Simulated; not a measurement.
# VAg3O4 (I-42m): the gap up the ladder of methods, part 2 of 2

Aim: the gap of VAg3O4 (I-42m) at several levels of theory on one structure, with the time that each takes.

Density functionals, hybrids and G0W0, plane waves, PAW. Known limits of the many-body steps: finite bands, screening cutoff and k mesh; no spin-orbit coupling in G0W0; no spin polarisation; d shells not analysed.

So far. Step 4 (HSE06 on the 4×4×4 mesh): Over mesh and listed points the gap is 2.015 eV, from k = (-0.221, 0.221, 0.221) to k = Γ. The least direct gap found is 2.334 eV, at k = Γ. HSE06 against LDA: 2.015 − 0.381 = +1.634 eV. The runs also differ in mesh (6×6×6 and 4×4×4), so how much of this comes from the functional alone is not known. Step 5 (HSE06+SOC on the 4×4×4 mesh): Over mesh and listed points the gap is 1.975 eV, from k = (0.250, -0.250, 0.250) to k = Γ.

In doubt: the elements are of a kind flagged for part-filled d or f shells, though by formal charges that shell is empty here, so the flag may not apply; the elements are of a kind flagged for part-filled d or f shells, though by formal charges that shell is empty here, so the flag may not apply.

**6. G0W0@LDA, 6×6×6 mesh, 315 empty bands, screening to 110 eV, hard PAW files**

G0W0 replaces the xc potential by a self-energy built once from the orbitals of the start. Levels are corrected in the window of bands that the input names, at points of the mesh.

This step: G0W0 on LDA, plane waves, PAW.

File input.yaml:

```yaml
crystal:
  lattice:
    - [-2.48975, 2.48975, 4.86355]
    - [2.48975, -2.48975, 4.86355]
    - [2.48975, 2.48975, -4.86355]
  atoms:
    - { symbol: V, position: [0.0, 0.0, 0.0] }
    - { symbol: Ag, position: [0.5, 0.5, 0.0] }
    - { symbol: Ag, position: [0.25, 0.75, 0.5] }
    - { symbol: Ag, position: [0.75, 0.25, 0.5] }
    - { symbol: O, position: [0.0992531875, 0.6972164769, 0.0] }
    - { symbol: O, position: [0.3027835231, 0.3027835231, 0.4020367107] }
    - { symbol: O, position: [0.6972164769, 0.0992531875, 0.0] }
    - { symbol: O, position: [0.9007468125, 0.9007468125, 0.5979632893] }
kpoints:
  mp_grid: { grid: [6, 6, 6] }
hamiltonian:
  xc: lda
  pseudopotentials: { kind: paw, source: dft }
scf:
  occupations: { method: fixed }
gw:
  n_empty_bands: 315
  ecut_chi: 110.0
  qp_bands: [v2, c2]
  qp_kpoints: band_edges
  screening: { model: contour_deformation }
```

On the command line:

```
dft run input.yaml --threads 4 --pin off --max-ram 138240MiB --backend cuda --events-out ev --progress --plain --runs-dir out --devices 1 --max-vram 26GiB
```

Numbers of over 12 decimals in the logs are rounded to 6 here.

Output:

```text
GPUs: using 1 of 1 available (devices: 1).
[...]
GPU FFT provider: cuFFT
GPU libraries: cuBLAS 13.8.2, cuFFT 12.4.0, cuSOLVER 12.3.4
Crystal: 8 atoms, lattice volume = 120.594 Å³
Basis set: ecut = 930 eV, 7777 PW (Γ)
Bands: 57, of which v1, the nominal top of the filled ones, is band 47 counted from 1 (46 counted from 0)
Symmetry: 8 space group operations
[...]
k-points: 30 of 216 (time reversal used)
[...]
1    49     11.6714   -16.7376    -6.2215   -24.3319  0.6859    13.1133    13.0442  root
[...]
29    46      9.1204   -31.8921     4.8032   -26.7139  0.7111     8.7407     8.7454  root
    29    47      9.1204   -31.8921     4.8032   -26.7139  0.7111     8.7407     8.7454  root
    29    48     11.2752   -14.6759    -5.0072   -20.7575  0.7277    12.3780    12.3495  root
    29    49     11.4757   -16.3940    -6.2275   -24.0112  0.6945    12.9316    12.8654  root
[key lines of the parts left out:]
SCF converged after 11 iterations
Free energy (F): -27490.686853 eV
Fermi energy:    9.415803 eV
```

The job ended after 5.3 min (1 × NVIDIA H100 80GB HBM3 (shared by 3 runs) with 4 threads of AMD EPYC 7R13 (Zen 3), shared host; peak memory 3.6 GiB; 9.2 min of CPU time).

This step gave:

- bands summed: 362
- RPA ε∞ on this mesh (eigenvalues): 5.738, 5.738, 5.974
- plane waves in the screening matrix: 317
- G0W0 gap over the corrected points: 1.390 eV
- k of the valence top: 0.1667, -0.3333, 0.3333
- k of the conduction bottom: 0, 0, 0
- starting gap on the mesh: 0.4100 eV
- Z at the valence top: 0.7141
- Z at the conduction bottom: 0.7820
- least direct G0W0 gap over the corrected points: 1.690 eV

Over all 30 irreducible mesh points the G0W0 gap is 1.390 eV, from k = (0.167, -0.333, 0.333) to k = Γ. The LDA gap of this run on the mesh is 0.410 eV. The two states that bound the G0W0 gap lie that far apart at the start, so the correction of the gap is 1.390 − 0.410 = +0.980 eV.

**7. The ladder**

Each gap is the least one over the points named; times are wall times on shared hosts, not benchmarks. A G0W0 time includes the run's own self-consistent start. Runs with listed points see these and the mesh alone, so an edge that moves elsewhere is missed.

| level | mesh | files, cutoff | bands summed, screening | points | gap (eV) | valence top | conduction bottom | least direct gap (eV) | time |
| --- | --- | --- | --- | --- | --- | --- | --- | --- | --- |
| LDA | 6×6×6 | soft_1 PAW, 420 eV | - | mesh and path | 0.381 | (-0.221, 0.221, 0.221) | Γ | 0.627 | 5.6 s |
| LDA+SOC | 6×6×6 | soft_1 PAW, 420 eV | - | mesh and listed points | 0.349 | (-0.221, 0.221, 0.221) | Γ | 0.593 | 8.3 s |
| HSE06 | 4×4×4 | soft_1 PAW, 420 eV | - | mesh and listed points | 2.015 | (-0.221, 0.221, 0.221) | Γ | 2.334 | 29 s |
| HSE06+SOC | 4×4×4 | soft_1 PAW, 420 eV | - | mesh and listed points | 1.975 | (0.250, -0.250, 0.250) | Γ | 2.297 | 93 s |
| G0W0@LDA | 6×6×6 | hard PAW, 930 eV | 362, 110 eV | all 30 irreducible mesh points | 1.390 | (0.167, -0.333, 0.333) | Γ | 1.690 | 5.3 min |

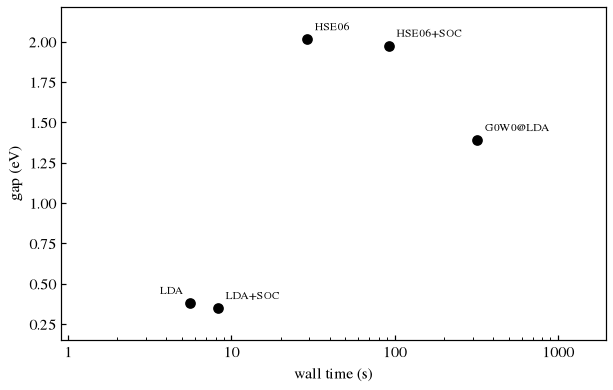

Gap against wall time for the runs shown as steps.

**8. Results**

```json
{
  "LDA, over mesh and path": "0.381 eV",
  "LDA+SOC, over mesh and listed points": "0.349 eV",
  "HSE06, over mesh and listed points": "2.015 eV",
  "HSE06+SOC, over mesh and listed points": "1.975 eV",
  "G0W0@LDA, over all 30 irreducible mesh points": "1.390 eV",
  "known limits": "finite bands, screening cutoff and k mesh; no spin-orbit coupling in G0W0; no spin polarisation; d shells not analysed"
}
```

The rows run from 0.349 eV (LDA+SOC) to 2.015 eV (HSE06). They differ in mesh, files, plane-wave cutoff and the points over which the gap was sought as well as in level, so only pairs that share these are like for like. LDA+SOC against LDA: 0.349 − 0.381 = −0.032 eV, with the same mesh, set of files (read in its fully relativistic form for the spin-orbit run) and cutoff, and both edges at the same k points. The spin-orbit run sees mesh and listed points alone, so its gap is an upper bound: the coupling can move an edge off these points, the more so as this crystal has no centre of inversion, and the change over the zone, its sign included where it is small, is not known. G0W0@LDA moves the gap of its own start on the mesh by 1.390 − 0.410 = +0.980 eV, between the same two levels. Over mesh and path, LDA puts the valence top at k = (-0.221, 0.221, 0.221), where no G0W0 correction was computed. The G0W0 gap over the whole zone is therefore not known from this run; at its settings it can only be equal to or under the 1.390 eV found, and no correction is carried over from another point. For the start itself the gap is 0.381 eV over mesh and path and 0.410 eV on the mesh of the G0W0 run, in runs that differ in files (soft_1 PAW and hard PAW) and plane-wave cutoff (420 eV and 930 eV). What spin-orbit coupling does to the G0W0 levels was not computed, so no sum with the G0W0 gap is formed. For G0W0@LDA: no second run with other bands and screening cutoff is shown, so the distance to the basis limit is not known. The G0W0 runs are scalar-relativistic. The runs have no spin polarisation, and the cell holds V; whether a magnetic state lies lower is not shown here. One-shot GW is known to converge slowly in bands for compounds with shallow d shells. The cell holds Ag; the filling of the d shell and its place against the gap were not analysed here. Where d states form a band edge, one-shot GW is known to depend on its start; the orbital character of the edges was not analysed here. No pair of G0W0 runs that differ in the mesh alone is shown (6×6×6 is a supercell whose nearest images lie 30 Å apart), so the error from the mesh is not known here. G0W0 is shown with one set of atomic data (hard PAW), so the error from the files is not known here. Failed or unusable runs of this series, left out of the table: G0W0@LDA (8×8×8 mesh, hard PAW files, 930 eV, 315 empty bands) reached its time limit after 16 min; G0W0@HSE06 (6×6×6 mesh, hard PAW files, 930 eV, 717 empty bands) reached its time limit after 15 min.

[Paths, hosts, dates, memory and timing lines, banners, echoed tables and standing remarks are left out of the program output.]

[Logs are printed without paths, hosts, clocks, repeated set-up lines and the standing remarks that a program may print on its own settings, such as how far it seeks lower states.]

[Runs of the session that timed out or met a known fault of the program may be left out.]

[Cells called generated may have been cut or substituted from an entry of the Crystallography Open Database or the Materials Project.]

[Hosts, paths, dates, database ids (printed as entryN), source tags and the programs' standing remarks are cut or masked in the printed files.]

[Where an RPA ε∞ is given, it is that of the G0W0 mesh and is not shown converged in it. Names of k-points follow the symmetry that the program found, which can be lower than the space group named. Band edges on a path are those of the sampled points; other points can move an edge, and change direct to indirect where valleys lie close.]

[Hybrid gaps are those of their k-mesh and are not shown converged in it.]
